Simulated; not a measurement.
## Single-point calculation, with input and output: Ge12NH23 (charge −3)

System: Ge12NH23 (Ge12H22 bond rod), charge −3, multiplicity 2.
Method: UKS B3LYP/6-31G*.

Some settings of this run were made unusual or wrong on purpose. The geometry was changed on purpose from one at this level: PBE-D4/def2-SVP. Figures and captions count atoms from 1; the log counts them from 0 in places.

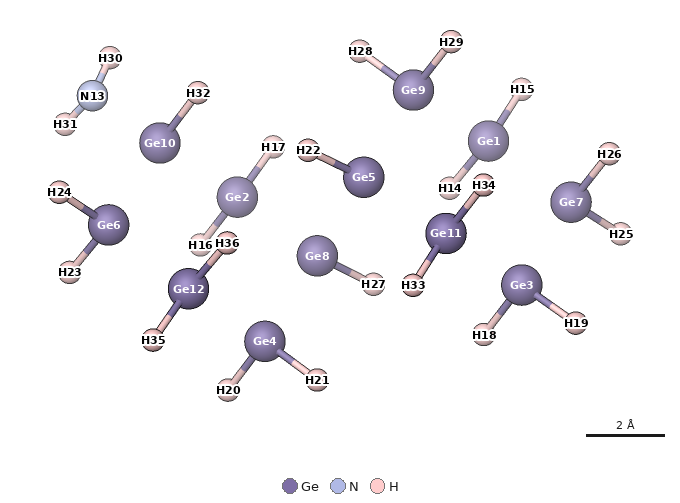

**Figure 1.** The structure as given in the input (ball-and-stick view, seen at a tilt; atoms are numbered from 1 in the order of the input). Sticks mark near contacts. Bond lengths as drawn: Ge–H 1.94 to 1.95 Å and H–N 1.29 Å.

### The input
```yaml
crystal:
  periodic: [false, false, false]
  atoms:
    - {symbol: Ge, position_ang: [-2.449401, 0.709978, -4.473410]}
    - {symbol: Ge, position_ang: [-2.583763, 0.563547, 2.133330]}
    - {symbol: Ge, position_ang: [1.108426, -2.878905, -4.533214]}
    - {symbol: Ge, position_ang: [0.966897, -3.002242, 2.218646]}
    - {symbol: Ge, position_ang: [1.124995, 0.642421, -1.097819]}
    - {symbol: Ge, position_ang: [1.042508, 0.733135, 5.567871]}
    - {symbol: Ge, position_ang: [-0.766951, -1.151671, -6.219089]}
    - {symbol: Ge, position_ang: [-0.758747, -1.214977, 0.441003]}
    - {symbol: Ge, position_ang: [-0.602899, 2.488833, -2.814022]}
    - {symbol: Ge, position_ang: [-0.823852, 2.427944, 3.835282]}
    - {symbol: Ge, position_ang: [2.927806, -1.084556, -2.859955]}
    - {symbol: Ge, position_ang: [2.747872, -1.180917, 3.902800]}
    - {symbol: N, position_ang: [-1.933532, 3.896710, 5.280408]}
    - {symbol: H, position_ang: [-3.549482, -0.348390, -3.270248]}
    - {symbol: H, position_ang: [-3.639143, 1.774890, -5.585484]}
    - {symbol: H, position_ang: [-3.716814, -0.522289, 3.288618]}
    - {symbol: H, position_ang: [-3.762313, 1.578157, 0.957803]}
    - {symbol: H, position_ang: [0.056750, -3.996752, -3.340680]}
    - {symbol: H, position_ang: [2.149797, -4.052164, -5.684289]}
    - {symbol: H, position_ang: [-0.131234, -4.109715, 3.381075]}
    - {symbol: H, position_ang: [2.053938, -4.178556, 1.113456]}
    - {symbol: H, position_ang: [2.174446, 1.669689, 0.183805]}
    - {symbol: H, position_ang: [-0.053442, -0.331254, 6.775613]}
    - {symbol: H, position_ang: [2.174066, 1.875545, 6.661916]}
    - {symbol: H, position_ang: [-1.912219, -2.269721, -7.325822]}
    - {symbol: H, position_ang: [0.314133, -0.058161, -7.411494]}
    - {symbol: H, position_ang: [-1.770164, -2.278379, -0.841868]}
    - {symbol: H, position_ang: [-1.636514, 3.679374, -1.673199]}
    - {symbol: H, position_ang: [0.489053, 3.582891, -3.995025]}
    - {symbol: H, position_ang: [-2.678742, 4.723867, 4.637418]}
    - {symbol: H, position_ang: [-2.697057, 3.269267, 6.102139]}
    - {symbol: H, position_ang: [0.207777, 3.565519, 2.640786]}
    - {symbol: H, position_ang: [4.114191, -2.154615, -1.749247]}
    - {symbol: H, position_ang: [4.024787, 0.011760, -4.034090]}
    - {symbol: H, position_ang: [3.897181, -2.226481, 5.073871]}
    - {symbol: H, position_ang: [3.891671, -0.153744, 2.713077]}
basis:
  gaussian: {orbitals: "6-31G*", fitting: {mean_field: def2-universal-jkfit}, final_grid: {core_spheres: 8, valence_spheres: 7, degree: 23}, point_charges: [{charge: 0.50, position_ang: [7.218, -0.052, -0.719]}]}
total_charge: -3
magnetization: {spin_polarized: true, initial_magnetization: 1}
hamiltonian: {xc: {name: B3LYP}}
scf: {lower_state_search: light}
output: {forces: true}
```

Launch command:
```bash
dft run in.yaml --threads 2 --pin off --events-out ev --progress --plain --max-ram 32768MiB --backend cuda --devices 0, --max-vram 18GiB
```

### The program's output
```
Functional definition: B3LYP
  name "B3LYP"
  cite "Stephens, Devlin, Chabalowski & Frisch, J. Phys. Chem. 98, 11623 (1994) doi:10.1021/j100096a001"
  cite "Becke, Phys. Rev. A 38, 3098 (1988) doi:10.1103/PhysRevA.38.3098"
  cite "Lee, Yang & Parr, Phys. Rev. B 37, 785 (1988) doi:10.1103/PhysRevB.37.785"
  cite "Vosko, Wilk & Nusair, Can. J. Phys. 58, 1200 (1980) doi:10.1139/p80-159"
  parameter a0 = 0.2
  parameter ax = 0.72
  parameter ac = 0.81
  exchange = (1 - a0 - ax)*slater_x + ax*b88_x + a0*exact_x
  correlation = (1 - ac)*vwn_rpa_c + ac*lyp_c
3683 factors; integrals over basis functions are off by at most 1.3e-1 eV
mean field evaluation 1: about -679976.6224 eV, gradient 5.1e1 eV
mean field evaluation 2: about -679808.1927 eV, gradient 1.5e2 eV
mean field evaluation 4: about -679988.0895 eV, gradient 2.1e1 eV
mean field evaluation 8: about -679991.8462 eV, gradient 8.2e-1 eV
mean field evaluation 16: about -679991.8635 eV, gradient 2.1e-2 eV
mean field evaluation 32: about -679991.8635 eV, gradient 9.2e-5 eV
mean field evaluation 64: about -679991.7809 eV, gradient 1.0e0 eV
mean field evaluation 96: about -679991.6827 eV, gradient 1.6e0 eV
mean field -679991.86354843 eV, -24989.2400703651 hartree, gradient 1.4e-5 eV, S^2 0.814581; 10 other end points of the search recorded, 0 dependent functions left out
the calculation of the forces begins
reference -679991.86430286 eV, -24989.2400980899 hartree; 209, 208 occupied and 272, 273 virtual orbitals, 3683 factors
Total energy: -679991.86430286 eV, -24989.2400980899 hartree
Atom 0 at    -2.449401     0.709978    -4.473410 Å, force    -0.753338     0.123405     0.038706 eV/Å
Atom 1 at    -2.583763     0.563547     2.133330 Å, force    -0.861188    -0.052337    -0.210768 eV/Å
Atom 2 at     1.108426    -2.878905    -4.533214 Å, force     0.093689    -0.759143    -0.013207 eV/Å
Atom 3 at     0.966897    -3.002242     2.218646 Å, force    -0.009793    -0.746227    -0.219353 eV/Å
Atom 4 at     1.124995     0.642421    -1.097819 Å, force     0.341726     0.353617     0.613588 eV/Å
Atom 5 at     1.042508     0.733135     5.567871 Å, force     0.079666     0.149610     0.738494 eV/Å
Atom 6 at    -0.766951    -1.151671    -6.219089 Å, force    -0.120577    -0.073699    -0.673463 eV/Å
Atom 7 at    -0.758747    -1.214977     0.441003 Å, force    -0.397311    -0.409509    -0.614899 eV/Å
Atom 8 at    -0.602899     2.488833    -2.814022 Å, force     0.046175     0.764153     0.206528 eV/Å
Atom 9 at    -0.823852     2.427944     3.835282 Å, force    -0.482570     0.957329     0.269651 eV/Å
Atom 10 at     2.927806    -1.084556    -2.859955 Å, force     0.547476     0.058420     0.146956 eV/Å
Atom 11 at     2.747872    -1.180917     3.902800 Å, force     0.661209    -0.166779     0.081809 eV/Å
Atom 12 at    -1.933532     3.896710     5.280408 Å, force    -3.211192     0.213220    -0.190439 eV/Å
Atom 13 at    -3.549482    -0.348390    -3.270248 Å, force     1.068813     1.288393    -1.505245 eV/Å
Atom 14 at    -3.639143     1.774890    -5.585484 Å, force     0.935650    -1.184520     1.209421 eV/Å
Atom 15 at    -3.716814    -0.522289     3.288618 Å, force     0.971929     1.284558    -1.272673 eV/Å
Atom 16 at    -3.762313     1.578157     0.957803 Å, force     0.982288    -1.160854     1.423037 eV/Å
Atom 17 at     0.056750    -3.996752    -3.340680 Å, force     1.278395     1.060565    -1.473367 eV/Å
Atom 18 at     2.149797    -4.052164    -5.684289 Å, force    -1.134313     0.879012     1.223517 eV/Å
Atom 19 at    -0.131234    -4.109715     3.381075 Å, force     1.341601     0.940528    -1.243120 eV/Å
Atom 20 at     2.053938    -4.178556     1.113456 Å, force    -1.191075     0.948138     1.362082 eV/Å
Atom 21 at     2.174446     1.669689     0.183805 Å, force    -1.016536    -1.005760    -1.331307 eV/Å
Atom 22 at    -0.053442    -0.331254     6.775613 Å, force     1.288996     1.216802    -1.072183 eV/Å
Atom 23 at     2.174066     1.875545     6.661916 Å, force    -1.195745    -1.253241    -0.780757 eV/Å
Atom 24 at    -1.912219    -2.269721    -7.325822 Å, force     1.229916     1.208856     0.794149 eV/Å
Atom 25 at     0.314133    -0.058161    -7.411494 Å, force    -1.253470    -1.261221     1.065776 eV/Å
Atom 26 at    -1.770164    -2.278379    -0.841868 Å, force     1.056636     1.068906     1.341133 eV/Å
Atom 27 at    -1.636514     3.679374    -1.673199 Å, force     1.162000    -0.995843    -1.424520 eV/Å
Atom 28 at     0.489053     3.582891    -3.995025 Å, force    -1.322469    -0.927255     1.256901 eV/Å
Atom 29 at    -2.678742     4.723867     4.637418 Å, force     2.255869    -3.394377     2.331242 eV/Å
Atom 30 at    -2.697057     3.269267     6.102139 Å, force     2.367008     2.174028    -3.532895 eV/Å
Atom 31 at     0.207777     3.565519     2.640786 Å, force    -1.165776    -1.023824     1.384198 eV/Å
Atom 32 at     4.114191    -2.154615    -1.749247 Å, force    -0.743348     1.147113    -1.257077 eV/Å
Atom 33 at     4.024787     0.011760    -4.034090 Å, force    -0.765788    -1.266275     1.215422 eV/Å
Atom 34 at     3.897181    -2.226481     5.073871 Å, force    -0.792807     1.111104    -1.262012 eV/Å
Atom 35 at     3.891671    -0.153744     2.713077 Å, force    -0.973672    -1.205803     1.387692 eV/Å
Dipole moment:    -0.925800     0.054029    -0.070003 e Å
```

### What the run reported

- outcome: converged
- total energy: −679991.8643 eV
- ⟨S²⟩: 0.815
- SCF solution under orbital rotations: stable
- largest force (length of the vector): 4.776 eV/Å
- hardware: 2 CPU threads and a GPU, shared host
- wall time: 42 s (CPU time 48 s)
- peak memory: 3.9 GiB

This input holds a deliberate fault: charge. The run converged all the same; its numbers are those of the faulty input and shouldn't be used.

Hardware: one NVIDIA H100 GPU, with 2 threads of AMD EPYC 7R13. The machine and GPU were shared, and the program was a development build.
